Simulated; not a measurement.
## What a change does: single-point calculation on Pt

System: Pt (Im-3m, 1 atom in the cell).
Method of run A: DFT LDA, scalar-relativistic, plane waves, PAW, PAW set soft_1, spin-polarised.

The structure derives from a Materials Project entry. Text and figures count atoms from 1; the logs count them from 0 in places.

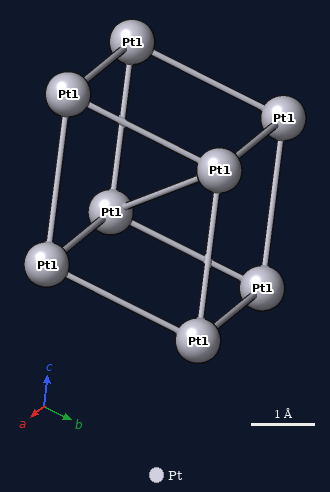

The structure as given in the input (ball-and-stick view of the cell of the calculation, seen slightly off an axis; atoms are numbered from 1 in the order of the input). Near neighbours in the crystal (not all of them lie inside the picture): Pt has 8 Pt at 2.76 Å.

### The input, run A
```yaml
crystal:
  lattice:
    - [-1.5925105704, 1.5925105704, 1.5925105704]
    - [1.5925105704, -1.5925105704, 1.5925105704]
    - [1.5925105704, 1.5925105704, -1.5925105704]
  atoms:
    - { symbol: Pt, position: [0.0, 0.0, 0.0], spin: 0.25 }
basis:
  ecutwfc: 420
kpoints:
  mp_grid: { grid: [22, 22, 22] }
hamiltonian:
  xc: lda
  pseudopotentials: { kind: paw, paw: { folder: soft_1 } }
scf:
  occupations: { method: gaussian, width: 0.15 }
  lower_state_search: "off"
output:
  forces: true
  stress: true
  eigenvalues: true
  populations: true
magnetization:
  spin_polarized: true
  initial_magnetization: 0.25
  spin_locking: { lock_magnetization: hard }
```

Launched with:
```bash
dft run input.yaml --threads 1 --pin off --max-ram 2048MiB --backend cpu --events-out ev --progress --plain --runs-dir out
```

Hardware: 1 thread of Arm Neoverse N1, 98 GiB of memory available, shared host.

### Output, shortened to warnings, some set-up lines, iterations and results (run A)
```
Warning: [file] the record states the generating functional pbe (its physics header spells it `PBE`), which answers neither for hamiltonian.xc's functional nor for the lda family's — results may be inconsistent (PPs are generated against a specific XC)
Warning: output.stress: scf.convergence.dr2_threshold = 1e-7 eV (the SCF's general default) is looser than the 1e-10 eV advised for a printed stress (1e-10 eV for each atom of the cell: 1). What an SCF threshold leaves in a stress goes as its square root, and in the free energy as the threshold itself, and one threshold admits the most on a small cell: of the crystals measured, under no hybrid …
Basis set: ecut = 420 eV, 321 PW (Γ)
Symmetry: 48 space group operations
k-points: 328 of 10648
Initial density: superposition of atomic densities (chi_scale 0.1, normalization cell)
[...]
SCF iter   1: F=—  HF=-12246.490320 eV  |F-HF|=—  |Δ(HF+E_count)|=         —  Δρ=4.67e-2 (↑4.67e-2 ↓4.57e-2)  dr2=1.24e0  dr2_m=3.40e-3  M=0.250 μB ∫|m|=0.250 μB  β_m=0.30  …
SCF iter   2: F=—  HF=-12246.112123 eV  |F-HF|=—  |Δ(HF+E_count)|=   3.78e-1  Δρ=2.07e-2 (↑1.77e-2 ↓2.07e-2)  dr2=1.36e-1  dr2_m=1.70e-3  M=0.250 μB ∫|m|=0.250 μB  β_m=0.37  …
SCF iter   3: F=—  HF=-12246.068966 eV  |F-HF|=—  |Δ(HF+E_count)|=   4.32e-2  Δρ=9.14e-3 (↑5.81e-3 ↓9.14e-3)  dr2=9.36e-3  dr2_m=4.99e-4  M=0.250 μB ∫|m|=0.250 μB  β_m=0.60  …
SCF iter   4: F=—  HF=-12246.065057 eV  |F-HF|=—  |Δ(HF+E_count)|=   3.91e-3  Δρ=4.89e-4 (↑4.89e-4 ↓4.16e-4)  dr2=8.29e-5  dr2_m=6.75e-6  M=0.250 μB ∫|m|=0.250 μB  β_m=0.76  …
SCF iter   5: F=—  HF=-12246.065037 eV  |F-HF|=—  |Δ(HF+E_count)|=   1.99e-5  Δρ=8.16e-5 (↑8.16e-5 ↓7.57e-5)  dr2=6.21e-7  dr2_m=5.50e-7  M=0.250 μB ∫|m|=0.250 μB  β_m=0.87  …
SCF iter   6: F=-12246.065038 eV  HF=-12246.065038 eV  |F-HF|=3.72e-9  |Δ(HF+E_count)|=   3.12e-7  Δρ=6.74e-6 (↑5.92e-6 ↓6.74e-6)  dr2=4.50e-10  dr2_m=5.56e-9  M=0.250 μB …
SCF iter   7: F=-12246.065038 eV  HF=-12246.065038 eV  |F-HF|=6.18e-11  |Δ(HF+E_count)|=   4.63e-9  Δρ=1.04e-6 (↑1.04e-6 ↓4.46e-7)  dr2=1.04e-10  dr2_m=3.73e-11  M=0.250 μB …
SCF 1 converged in 7 iterations: F = -12246.065038 eV  dr2 = 1.04e-10
SCF converged after 7 iterations
Stability checked in part: among states of this total moment the steps that led to this state did not find it unstable. No probe was made; neither looks for a lower state of another moment (fixed_total_moment; see scf.lower_state_search)
Magnetization: 0.2500 μB (9.1250 up, 8.8750 down)
Absolute magnetization: 0.2500 μB (∫|ρ↑−ρ↓|, with the PAW one-centre terms)
Spin contamination: 0.0001 ħ² per cell (⟨S²⟩ above its minimum at these occupations)
Per-site moments (μB) at R_I (Å): [(0.23198514224332062, 1.1378025530533584)]
Free energy (F): -12246.065038 eV
Harris-Foulkes:  -12246.065038 eV  (|F-HF|=6.18e-11)
Internal energy: -12246.053075 eV  (E = F + TS)
E sigma→0 (E₀):  -12246.059056 eV
Entropy (-TS):   -0.011963 eV (-11.963 meV/atom)
Fermi energy:    20.807385 (↑ 20.967478, ↓ 20.647293) eV
--- Per-component energies (eV) ---
  E_band       = -166.259865
  E_kinetic    = 595.701082
  E_local      = -1522.467114  (includes V_loc(G=0)·N_el)
  E_nonlocal   = 211.009842
  E_hartree    = 571.574503
  E_xc         = -230.233130
  E_vxc        = -270.074046  (∫ρ·V_xc dr)
  E_paw        = -9206.690932  (= ΣΔE_a)
  E_vpaw       = -323.579356  (= ΣTr[D̂ρ^β])
  E_aug_tail   = 0.001146  (compensation charges beyond the density's cutoff)
  E_ewald      = -2665.412380
  E_core_change = 0.463908  (= ΣΔE_core)
  E_smearing   = -0.011963  (= −TS)
  E_closure    = 0.000000  (closes the sum)
  Σ components = -12246.065038   (vs F -12246.065038, Δ=0.00e0)
--- Forces (eV/Å), atoms counted from 1 ---
  atom   1  Pt    -0.00000000     0.00000000    -0.00000000
  max |Σ_I F_I| component: 1.23e-31 eV/Å
--- Stress (GPa, compression-positive) ---
      -18.533695      -0.000000      -0.000000
       -0.000000     -18.533695       0.000000
       -0.000000      -0.000000     -18.533695
  P = ⅓ Tr σ = -18.5337 GPa (-185.337 kbar)
--- Löwdin populations: 1 site ---
  site symbol       q [e]    m [muB]
     0     Pt     17.8621     0.2447
  spilling = 0.007660 (of n_electrons = 18.000000)
```

For run B the input was changed thus:
```diff
-    - { symbol: Pt, position: [0.0, 0.0, 0.0], spin: 0.25 }
+    - { symbol: Pt, position: [0.0, 0.0, 0.0], spin: 0.375 }
-  initial_magnetization: 0.25
+  initial_magnetization: 0.375
```

Predict how the results change.

The total moment is fixed by the input in run A and run B, so the state need not be the lowest. With the same functional and potentials, run B lies 25.4 meV per atom higher. The net moment of the cell goes from 0.25 to 0.38 μB. The pressure goes from −18.53 to −17.91 GPa. The number of SCF iterations is the same.

### Output, shortened to warnings, some set-up lines, iterations and results (run B)
```
Warning: [file] the record states the generating functional pbe (its physics header spells it `PBE`), which answers neither for hamiltonian.xc's functional nor for the lda family's — results may be inconsistent (PPs are generated against a specific XC)
Warning: output.stress: scf.convergence.dr2_threshold = 1e-7 eV (the SCF's general default) is looser than the 1e-10 eV advised for a printed stress (1e-10 eV for each atom of the cell: 1). What an SCF threshold leaves in a stress goes as its square root, and in the free energy as the threshold itself, and one threshold admits the most on a small cell: of the crystals measured, under no hybrid …
Basis set: ecut = 420 eV, 321 PW (Γ)
Symmetry: 48 space group operations
k-points: 328 of 10648
Initial density: superposition of atomic densities (chi_scale 0.1, normalization cell)
[...]
SCF iter   1: F=—  HF=-12246.459974 eV  |F-HF|=—  |Δ(HF+E_count)|=         —  Δρ=4.69e-2 (↑4.69e-2 ↓4.53e-2)  dr2=1.23e0  dr2_m=7.45e-3  M=0.375 μB ∫|m|=0.375 μB  β_m=0.30  …
SCF iter   2: F=—  HF=-12246.085121 eV  |F-HF|=—  |Δ(HF+E_count)|=   3.75e-1  Δρ=2.14e-2 (↑1.70e-2 ↓2.14e-2)  dr2=1.34e-1  dr2_m=3.75e-3  M=0.375 μB ∫|m|=0.375 μB  β_m=0.37  …
SCF iter   3: F=—  HF=-12246.043238 eV  |F-HF|=—  |Δ(HF+E_count)|=   4.19e-2  Δρ=9.90e-3 (↑4.89e-3 ↓9.90e-3)  dr2=9.16e-3  dr2_m=1.12e-3  M=0.375 μB ∫|m|=0.375 μB  β_m=0.60  …
SCF iter   4: F=—  HF=-12246.039666 eV  |F-HF|=—  |Δ(HF+E_count)|=   3.57e-3  Δρ=5.46e-4 (↑5.46e-4 ↓4.43e-4)  dr2=7.39e-5  dr2_m=1.50e-5  M=0.375 μB ∫|m|=0.375 μB  β_m=0.78  …
SCF iter   5: F=—  HF=-12246.039653 eV  |F-HF|=—  |Δ(HF+E_count)|=   1.35e-5  Δρ=1.07e-4 (↑1.07e-4 ↓8.84e-5)  dr2=9.15e-7  dr2_m=1.07e-6  M=0.375 μB ∫|m|=0.375 μB  β_m=0.89  …
SCF iter   6: F=-12246.039653 eV  HF=-12246.039653 eV  |F-HF|=8.37e-9  |Δ(HF+E_count)|=   4.95e-7  Δρ=9.95e-6 (↑9.95e-6 ↓8.76e-6)  dr2=9.47e-10  dr2_m=1.27e-8  M=0.375 μB …
SCF iter   7: F=-12246.039653 eV  HF=-12246.039653 eV  |F-HF|=2.73e-11  |Δ(HF+E_count)|=   1.04e-8  Δρ=1.07e-6 (↑1.07e-6 ↓4.15e-7)  dr2=6.75e-11  dr2_m=6.01e-11  M=0.375 μB …
SCF 1 converged in 7 iterations: F = -12246.039653 eV  dr2 = 6.75e-11
SCF converged after 7 iterations
Stability checked in part: among states of this total moment the steps that led to this state did not find it unstable. No probe was made; neither looks for a lower state of another moment (fixed_total_moment; see scf.lower_state_search)
Magnetization: 0.3750 μB (9.1875 up, 8.8125 down)
Absolute magnetization: 0.3750 μB (∫|ρ↑−ρ↓|, with the PAW one-centre terms)
Spin contamination: 0.0001 ħ² per cell (⟨S²⟩ above its minimum at these occupations)
Per-site moments (μB) at R_I (Å): [(0.34946078059881375, 1.1378025530533584)]
Free energy (F): -12246.039653 eV
Harris-Foulkes:  -12246.039653 eV  (|F-HF|=2.73e-11)
Internal energy: -12246.027280 eV  (E = F + TS)
E sigma→0 (E₀):  -12246.033467 eV
Entropy (-TS):   -0.012373 eV (-12.373 meV/atom)
Fermi energy:    20.835240 (↑ 21.080127, ↓ 20.590353) eV
--- Per-component energies (eV) ---
  E_band       = -166.179328
  E_kinetic    = 595.758248
  E_local      = -1522.568183  (includes V_loc(G=0)·N_el)
  E_nonlocal   = 211.043655
  E_hartree    = 571.639062
  E_xc         = -230.240452
  E_vxc        = -270.084279  (∫ρ·V_xc dr)
  E_paw        = -9206.712284  (= ΣΔE_a)
  E_vpaw       = -323.607698  (= ΣTr[D̂ρ^β])
  E_aug_tail   = 0.001146  (compensation charges beyond the density's cutoff)
  E_ewald      = -2665.412380
  E_core_change = 0.463908  (= ΣΔE_core)
  E_smearing   = -0.012373  (= −TS)
  E_closure    = 0.000000  (closes the sum)
  Σ components = -12246.039653   (vs F -12246.039653, Δ=0.00e0)
--- Forces (eV/Å), atoms counted from 1 ---
  atom   1  Pt    -0.00000000     0.00000000    -0.00000000
  max |Σ_I F_I| component: 2.22e-31 eV/Å
--- Stress (GPa, compression-positive) ---
      -17.907771       0.000000       0.000000
       -0.000000     -17.907771      -0.000000
        0.000000       0.000000     -17.907771
  P = ⅓ Tr σ = -17.9078 GPa (-179.078 kbar)
--- Löwdin populations: 1 site ---
  site symbol       q [e]    m [muB]
     0     Pt     17.8617     0.3680
  spilling = 0.007682 (of n_electrons = 18.000000)
```

### The two runs side by side

```tsv
quantity	run A	run B
outcome	converged	converged
free energy per atom (eV)	−12246.0650	−12246.0397
energy per atom, smearing taken to zero (eV)	−12246.0591	−12246.0335
gap on the mesh (eV)	0.00	0.00
net moment of the cell (μB)	0.25	0.38
absolute moment of the cell (μB)	0.25	0.38
pressure (GPa)	−18.53	−17.91
largest force (eV/Å)	0.000	0.000
SCF iterations	7	7
irreducible k-points	328	328
plane waves at Γ	321	321
wall time (shared host)	18 s	18 s
```

For both runs: Warnings: the PAW datasets were made with another functional; the SCF threshold is looser than advised for the printed stress. Spin–orbit coupling is left out, which matters for Pt. For run A: The cell is under a tension of 18.5 GPa at this level, so it is not at its equilibrium volume. For run B: The cell is under a tension of 17.9 GPa at this level, so it is not at its equilibrium volume.
